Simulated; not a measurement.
**Run report: C2H7Si (charge +1), geometry relaxation**

- system: C2H7Si, charge +1
- method: RKS PBE0-D4/def2-TZVP

Figures and captions count atoms from 1; the log counts them from 0 in places.

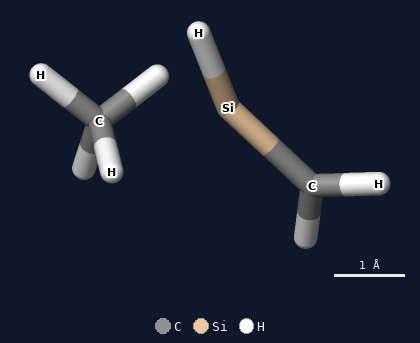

*The input geometry (stick view, seen at a tilt).*

Bond lengths as drawn: C–H 1.10 to 1.14 Å, C–Si 1.70 Å and H–Si 1.48 Å.

**Input**
```yaml
crystal:
  periodic: [false, false, false]
  atoms:
    - {symbol: C, position_ang: [-1.197223, 1.205510, -0.545860]}
    - {symbol: Si, position_ang: [0.735956, 0.086662, -0.482189]}
    - {symbol: C, position_ang: [0.988642, -0.751796, 0.973800]}
    - {symbol: H, position_ang: [-1.211097, 0.118675, -0.859244]}
    - {symbol: H, position_ang: [-1.359649, 1.828020, -1.444120]}
    - {symbol: H, position_ang: [-2.013742, 1.252080, 0.203381]}
    - {symbol: H, position_ang: [1.302694, 0.498737, -1.788746]}
    - {symbol: H, position_ang: [-0.321920, 1.645047, 0.027659]}
    - {symbol: H, position_ang: [0.266463, -0.779435, 1.805597]}
    - {symbol: H, position_ang: [1.916658, -1.341340, 1.086012]}
basis:
  gaussian: {orbitals: def2-TZVP}
total_charge: 1
hamiltonian: {xc: pbe0, dispersion: d4}
relax: {f_tol: 0.005, max_steps: 200}
```

Hardware: 2 threads of Arm Neoverse V2, 23 GiB of memory available, shared host.

Launch command:
```bash
dft run in.yaml --threads 2 --pin off --events-out ev --progress --plain --max-ram 4352MiB
```

**What the program printed**
```
Functional definition: PBE0
  name "PBE0"
  cite "Adamo & Barone, J. Chem. Phys. 110, 6158 (1999) doi:10.1063/1.478522"
  cite "Perdew, Burke & Ernzerhof, Phys. Rev. Lett. 77, 3865 (1996) doi:10.1103/PhysRevLett.77.3865"
  parent pbe
  parameter a = 0.25
  parameter kappa = 0.804
  parameter beta = 0.06672455060314922
  exchange = (1 - a)*pbe_x(kappa = kappa, mu = beta*pi^2/3) + a*exact_x
  correlation = pbe_c(beta = beta)
936 factors; their error is unknown
mean field evaluation 1: about -10032.1727 eV, gradient 8.7e1 eV
mean field evaluation 2: about -10005.4751 eV, gradient 1.1e2 eV
mean field evaluation 4: about -10049.6958 eV, gradient 1.6e1 eV
mean field evaluation 8: about -10050.2983 eV, gradient 8.4e-2 eV
mean field evaluation 16: about -10050.3215 eV, gradient 1.3e-5 eV
mean field -10050.32148795 eV, -369.3425023295 hartree, gradient 1.3e-5 eV, S^2 0.000000; 0 other end points of the search recorded, 0 dependent functions left out
the calculation of the forces begins
reference -10050.32151807 eV, -369.3425034367 hartree; 16, 16 occupied and 125, 125 virtual orbitals, 936 factors
relax step   1: F+E_penalty+E_count = -10050.43733854 eV  Δ(F+E_penalty+E_count) = +0.000e0 eV  max|allowed force component| = 5.129e-1 eV/Å  Δτ_max = 0.0000 Å  (28 SCF iters, accepted)
these checks for a lower state are left out or cut short: starts, cluster_reference, orbital_swaps, neighbouring_geometries, increment
936 factors; their error is unknown
mean field -10050.35812993 eV, -369.3438488974 hartree, gradient 1.5e-5 eV, S^2 0.000000; 0 other end points of the search recorded, 0 dependent functions left out
the calculation of the forces begins
reference -10050.35815990 eV, -369.3438499988 hartree; 16, 16 occupied and 125, 125 virtual orbitals, 936 factors
relax step   2: F+E_penalty+E_count = -10050.47438773 eV  Δ(F+E_penalty+E_count) = -3.705e-2 eV  max|allowed force component| = 2.476e-1 eV/Å  Δτ_max = 0.0314 Å  (31 SCF iters, accepted)
these checks for a lower state are left out or cut short: starts, cluster_reference, orbital_swaps, neighbouring_geometries, increment
936 factors; their error is unknown
mean field -10050.35068176 eV, -369.3435751822 hartree, gradient 6.6e-6 eV, S^2 0.000000; 0 other end points of the search recorded, 0 dependent functions left out
the calculation of the forces begins
reference -10050.35071168 eV, -369.3435762819 hartree; 16, 16 occupied and 125, 125 virtual orbitals, 936 factors
relax step   3: F+E_penalty+E_count = -10050.46712463 eV  Δ(F+E_penalty+E_count) = +7.263e-3 eV  max|allowed force component| = 2.783e-1 eV/Å  Δτ_max = 0.0673 Å  (32 SCF iters, rejected (line search))
these checks for a lower state are left out or cut short: starts, cluster_reference, orbital_swaps, neighbouring_geometries, increment
936 factors; their error is unknown
mean field evaluation 32: about -10050.3264 eV, gradient 2.1e0 eV
mean field -10050.36329082 eV, -369.3440385567 hartree, gradient 2.3e-5 eV, S^2 0.000000; 0 other end points of the search recorded, 0 dependent functions left out
the calculation of the forces begins
reference -10050.36332073 eV, -369.3440396559 hartree; 16, 16 occupied and 125, 125 virtual orbitals, 936 factors
relax step   4: F+E_penalty+E_count = -10050.47962635 eV  Δ(F+E_penalty+E_count) = -5.239e-3 eV  max|allowed force component| = 1.000e-1 eV/Å  Δτ_max = 0.0337 Å  (31 SCF iters, accepted)
these checks for a lower state are left out or cut short: starts, cluster_reference, orbital_swaps, neighbouring_geometries, increment
936 factors; their error is unknown
mean field -10050.35724292 eV, -369.3438163006 hartree, gradient 2.0e-5 eV, S^2 0.000000; 0 other end points of the search recorded, 0 dependent functions left out
the calculation of the forces begins
reference -10050.35727285 eV, -369.3438174006 hartree; 16, 16 occupied and 125, 125 virtual orbitals, 936 factors
relax step   5: F+E_penalty+E_count = -10050.47374898 eV  Δ(F+E_penalty+E_count) = +5.877e-3 eV  max|allowed force component| = 2.477e-1 eV/Å  Δτ_max = 0.0607 Å  (30 SCF iters, rejected (line search))
these checks for a lower state are left out or cut short: starts, cluster_reference, orbital_swaps, neighbouring_geometries, increment
936 factors; their error is unknown
mean field -10050.36402014 eV, -369.3440653587 hartree, gradient 1.2e-5 eV, S^2 0.000000; 0 other end points of the search recorded, 0 dependent functions left out
the calculation of the forces begins
reference -10050.36405007 eV, -369.3440664585 hartree; 16, 16 occupied and 125, 125 virtual orbitals, 936 factors
relax step   6: F+E_penalty+E_count = -10050.48036071 eV  Δ(F+E_penalty+E_count) = -7.344e-4 eV  max|allowed force component| = 2.097e-2 eV/Å  Δτ_max = 0.0304 Å  (30 SCF iters, accepted)
these checks for a lower state are left out or cut short: starts, cluster_reference, orbital_swaps, neighbouring_geometries, increment
936 factors; their error is unknown
mean field -10050.36394145 eV, -369.3440624669 hartree, gradient 1.3e-5 eV, S^2 0.000000; 0 other end points of the search recorded, 0 dependent functions left out
the calculation of the forces begins
reference -10050.36397136 eV, -369.3440635660 hartree; 16, 16 occupied and 125, 125 virtual orbitals, 936 factors
relax step   7: F+E_penalty+E_count = -10050.48036670 eV  Δ(F+E_penalty+E_count) = -5.988e-6 eV  max|allowed force component| = 3.354e-2 eV/Å  Δτ_max = 0.0070 Å  (32 SCF iters, accepted)
these checks for a lower state are left out or cut short: starts, cluster_reference, orbital_swaps, neighbouring_geometries, increment
936 factors; their error is unknown
mean field evaluation 64: about -10050.3641 eV, gradient 2.4e-3 eV
mean field -10050.36406499 eV, -369.3440670069 hartree, gradient 1.3e-5 eV, S^2 0.000000; 0 other end points of the search recorded, 0 dependent functions left out
the calculation of the forces begins
reference -10050.36409490 eV, -369.3440681060 hartree; 16, 16 occupied and 125, 125 virtual orbitals, 936 factors
relax step   8: F+E_penalty+E_count = -10050.48046046 eV  Δ(F+E_penalty+E_count) = -9.376e-5 eV  max|allowed force component| = 2.759e-3 eV/Å  Δτ_max = 0.0047 Å  (32 SCF iters, accepted)
```

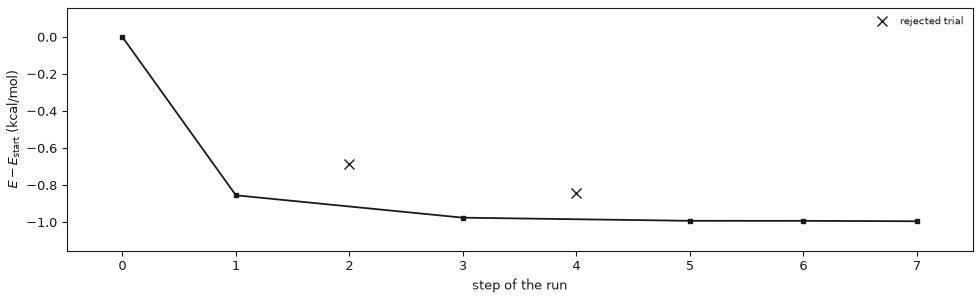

*Progress of the relaxation, step by step (the first geometry is step 0 here and step 1 in the log).*

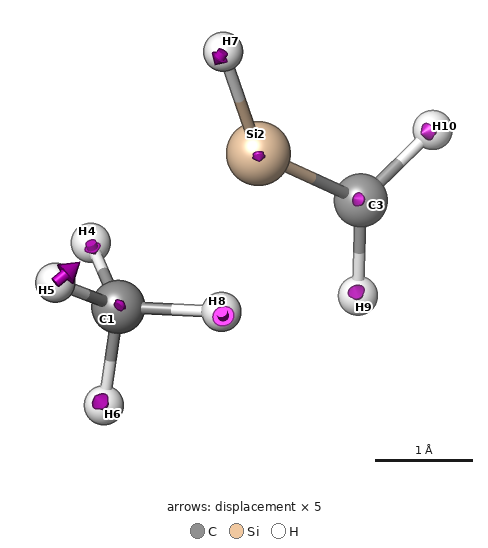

*The starting structure with the displacements as pink arrows, magnified 5 times (ball-and-stick view, seen at a tilt). The two geometries are laid on each other by the best rigid fit.*

Over 7 geometry steps the energy falls by 0.99 kcal/mol. The largest force component goes from 0.51 to 0.0028 eV/Å. The line search rejected the trial steps at points 2, 4 (counted from 0) and went back. The largest move after the best rigid fit is that of H5, 0.069 Å. Largest moves by element: H 0.069 Å, C 0.024 Å, Si 0.020 Å. Distances before and after: Si2–C3 1.699 → 1.675 Å, C1–H5 1.105 → 1.087 Å, C3–H9 1.102 → 1.084 Å, Si2–H7 1.483 → 1.465 Å. (Atoms are counted from 1 in the order of the input.)

```
936 factors; their error is unknown
mean field -10050.36406499 eV, -369.3440670069 hartree, gradient 3.0e-5 eV, S^2 0.000000; 1 other end points of the search recorded, 0 dependent functions left out
the calculation of the forces begins
reference -10050.36409490 eV, -369.3440681060 hartree; 16, 16 occupied and 125, 125 virtual orbitals, 936 factors
Total energy: -10050.48049037 eV, -369.3483455608 hartree
Atom 0 at    -1.183227     1.191348    -0.543332 Å, force     0.000219    -0.001604     0.002312 eV/Å
Atom 1 at     0.729119     0.102673    -0.471653 Å, force    -0.001335    -0.000687     0.001393 eV/Å
Atom 2 at     0.983952    -0.738615     0.954221 Å, force    -0.000937     0.000694    -0.000112 eV/Å
Atom 3 at    -1.222886     0.113048    -0.829542 Å, force     0.001765     0.000438     0.001167 eV/Å
Atom 4 at    -1.296158     1.801026    -1.435699 Å, force     0.000881     0.001056    -0.002759 eV/Å
Atom 5 at    -2.009777     1.268369     0.167054 Å, force    -0.001213     0.000539     0.002435 eV/Å
Atom 6 at     1.269266     0.496994    -1.775466 Å, force     0.002216     0.000519    -0.001261 eV/Å
Atom 7 at    -0.338808     1.609713     0.067971 Å, force    -0.001137    -0.001509    -0.001613 eV/Å
Atom 8 at     0.278133    -0.765461     1.776149 Å, force     0.001063    -0.000129    -0.000945 eV/Å
Atom 9 at     1.897168    -1.316937     1.066588 Å, force    -0.001521     0.000683    -0.000617 eV/Å
Dipole moment:    -0.332056     0.318214    -0.282432 e Å
```

**Trajectory as extended XYZ (Å, eV, eV/Å), 8 frames, from step=1 to step=8**
```
10
Properties=species:S:1:pos:R:3:forces:R:3 step=1 energy=-10050.43734
C    -1.1972    1.2055   -0.5459   -0.1390   0.0883  -0.0132
Si    0.7360    0.0867   -0.4822    0.1069  -0.2379   0.4330
C     0.9886   -0.7518    0.9738   -0.0110   0.0762  -0.1679
H    -1.2111    0.1187   -0.8592    0.0053   0.3496   0.1017
H    -1.3596    1.8280   -1.4441    0.1174  -0.3469   0.4672
H    -2.0137    1.2521    0.2034    0.4317  -0.0374  -0.3673
H     1.3027    0.4987   -1.7887   -0.1283  -0.0871   0.2765
H    -0.3219    1.6450    0.0277   -0.2651  -0.1514  -0.1749
H     0.2665   -0.7794    1.8056    0.3949   0.0192  -0.4866
H     1.9167   -1.3413    1.0860   -0.5129   0.3274  -0.0684
10
Properties=species:S:1:pos:R:3:forces:R:3 step=2 energy=-10050.47439
C    -1.1885    1.1988   -0.5402    0.0285  -0.0018  -0.0237
Si    0.7301    0.0879   -0.4812    0.0165  -0.1220   0.2476
C     0.9857   -0.7320    0.9693   -0.0514   0.0254  -0.2147
H    -1.2093    0.1191   -0.8460   -0.0054   0.1151   0.0412
H    -1.3396    1.8091   -1.4327    0.0172  -0.0898   0.1317
H    -1.9962    1.2517    0.1993    0.1164  -0.0084  -0.1024
H     1.2888    0.4958   -1.7781   -0.0264  -0.0071   0.0772
H    -0.3207    1.6341    0.0309   -0.0985  -0.0523  -0.0490
H     0.2568   -0.7837    1.7760    0.1350   0.0411  -0.1130
H     1.8996   -1.3187    1.0789   -0.1319   0.0997   0.0051
10
Properties=species:S:1:pos:R:3:forces:R:3 step=3 energy=-10050.46712 accepted=F
C    -1.1830    1.1921   -0.5393    0.0954  -0.0379  -0.0129
Si    0.7220    0.0852   -0.4805    0.0074   0.0418   0.0517
C     0.9574   -0.7724    0.9381    0.0097   0.2783   0.2079
H    -1.2073    0.1215   -0.8541   -0.0158  -0.0588  -0.0069
H    -1.3196    1.8082   -1.4204   -0.0320   0.0675  -0.0908
H    -1.9932    1.2388    0.1860   -0.0947   0.0111   0.0720
H     1.2831    0.5061   -1.7637   -0.0088  -0.0428  -0.0898
H    -0.3278    1.6164    0.0468    0.0249   0.0157   0.0354
H     0.2849   -0.7244    1.7911    0.0051  -0.1428  -0.1471
H     1.8904   -1.3092    1.0723    0.0088  -0.1322  -0.0195
10
Properties=species:S:1:pos:R:3:forces:R:3 step=4 energy=-10050.47963
C    -1.1847    1.1910   -0.5436   -0.0452  -0.1000  -0.0378
Si    0.7363    0.1085   -0.4686    0.0009  -0.0293   0.0034
C     0.9817   -0.7352    0.9593   -0.0047  -0.0156  -0.0226
H    -1.2176    0.1177   -0.8537    0.0071   0.0518   0.0335
H    -1.3197    1.8087   -1.4284    0.0238   0.0147   0.0328
H    -1.9968    1.2502    0.1852    0.0170   0.0086  -0.0151
H     1.2730    0.4960   -1.7777    0.0004  -0.0119   0.0304
H    -0.3273    1.6087    0.0506   -0.0002   0.0363   0.0072
H     0.2751   -0.7561    1.7819    0.0157   0.0109  -0.0289
H     1.8871   -1.3273    1.0713   -0.0150   0.0344  -0.0030
10
Properties=species:S:1:pos:R:3:forces:R:3 step=5 energy=-10050.47375 accepted=F
C    -1.1896    1.1893   -0.5396    0.2059   0.2477   0.0355
Si    0.7206    0.0778   -0.4873   -0.1151   0.0174   0.1730
C     0.9819   -0.7383    0.9491    0.0209   0.0467   0.0615
H    -1.2355    0.1202   -0.8429   -0.0095  -0.1195  -0.0518
H    -1.2949    1.8209   -1.4187   -0.0633  -0.0658  -0.0166
H    -2.0073    1.2672    0.1800   -0.0072  -0.0147   0.0061
H     1.2831    0.4754   -1.7672    0.0588   0.0948  -0.2240
H    -0.3311    1.6026    0.0623   -0.0791  -0.1050  -0.0272
H     0.2636   -0.7777    1.7579   -0.0061  -0.0118   0.0513
H     1.9160   -1.2752    1.0827   -0.0052  -0.0898  -0.0078
10
Properties=species:S:1:pos:R:3:forces:R:3 step=6 energy=-10050.48036
C    -1.1848    1.1910   -0.5444    0.0085   0.0120   0.0017
Si    0.7258    0.1027   -0.4700    0.0210  -0.0110   0.0007
C     0.9853   -0.7377    0.9557   -0.0185   0.0170  -0.0081
H    -1.2256    0.1150   -0.8382   -0.0023   0.0000   0.0048
H    -1.2936    1.8071   -1.4330    0.0001  -0.0001  -0.0026
H    -2.0122    1.2668    0.1649   -0.0053  -0.0037   0.0037
H     1.2708    0.4905   -1.7737   -0.0070   0.0070  -0.0041
H    -0.3409    1.6056    0.0717   -0.0039  -0.0088  -0.0070
H     0.2834   -0.7626    1.7808    0.0020  -0.0062   0.0049
H     1.8987   -1.3163    1.0626    0.0055  -0.0062   0.0060
10
Properties=species:S:1:pos:R:3:forces:R:3 step=7 energy=-10050.48037
C    -1.1848    1.1913   -0.5430    0.0265  -0.0018   0.0003
Si    0.7319    0.1006   -0.4727   -0.0335   0.0203  -0.0016
C     0.9848   -0.7379    0.9548    0.0071  -0.0029   0.0007
H    -1.2242    0.1144   -0.8335    0.0040   0.0001   0.0014
H    -1.2955    1.8049   -1.4331   -0.0023  -0.0019   0.0000
H    -2.0119    1.2669    0.1669    0.0000  -0.0008   0.0014
H     1.2704    0.4942   -1.7775    0.0013   0.0012  -0.0005
H    -0.3401    1.6067    0.0706   -0.0021  -0.0101  -0.0075
H     0.2787   -0.7620    1.7765    0.0014  -0.0022   0.0013
H     1.8975   -1.3170    1.0674   -0.0024  -0.0020   0.0046
10
Properties=species:S:1:pos:R:3:forces:R:3 step=8 energy=-10050.48046
C    -1.1832    1.1913   -0.5433    0.0002  -0.0016   0.0023
Si    0.7291    0.1027   -0.4717   -0.0013  -0.0007   0.0014
C     0.9840   -0.7386    0.9542   -0.0009   0.0007  -0.0001
H    -1.2229    0.1130   -0.8295    0.0018   0.0004   0.0012
H    -1.2962    1.8010   -1.4357    0.0009   0.0011  -0.0028
H    -2.0098    1.2684    0.1671   -0.0012   0.0005   0.0024
H     1.2693    0.4970   -1.7755    0.0022   0.0005  -0.0013
H    -0.3388    1.6097    0.0680   -0.0011  -0.0015  -0.0016
H     0.2781   -0.7655    1.7761    0.0011  -0.0001  -0.0009
H     1.8972   -1.3169    1.0666   -0.0015   0.0007  -0.0006
```

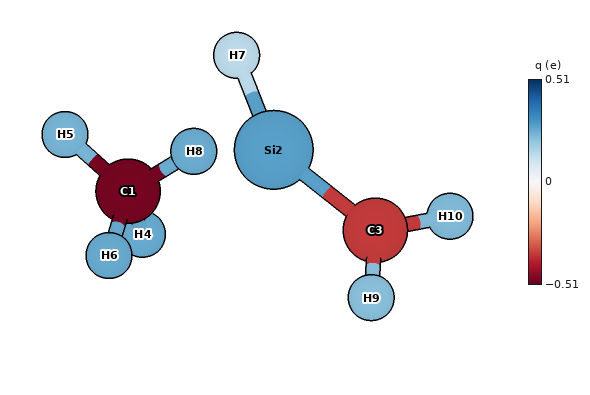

*Mulliken charges, as the colour of each atom (ball-and-stick view, seen at a tilt; atoms are numbered from 1 in the order of the input).*

By element: C −0.49 to −0.36, Si +0.28 and H +0.13 to +0.26 e.

**Key numbers**

```json
{"quantity": "outcome", "value": "converged"}
{"quantity": "total energy", "value": "−10050.4805 eV"}
{"quantity": "mean-field energy", "value": "−10050.3641 eV"}
{"quantity": "dispersion energy", "value": "−0.1164 eV"}
{"quantity": "SCF solution under orbital rotations", "value": "stable"}
{"quantity": "largest force (length of the vector) at the end", "value": "0.003 eV/Å"}
{"quantity": "wall time", "value": "20 s (CPU time 37 s)"}
{"quantity": "peak memory", "value": "0.25 GiB"}
```
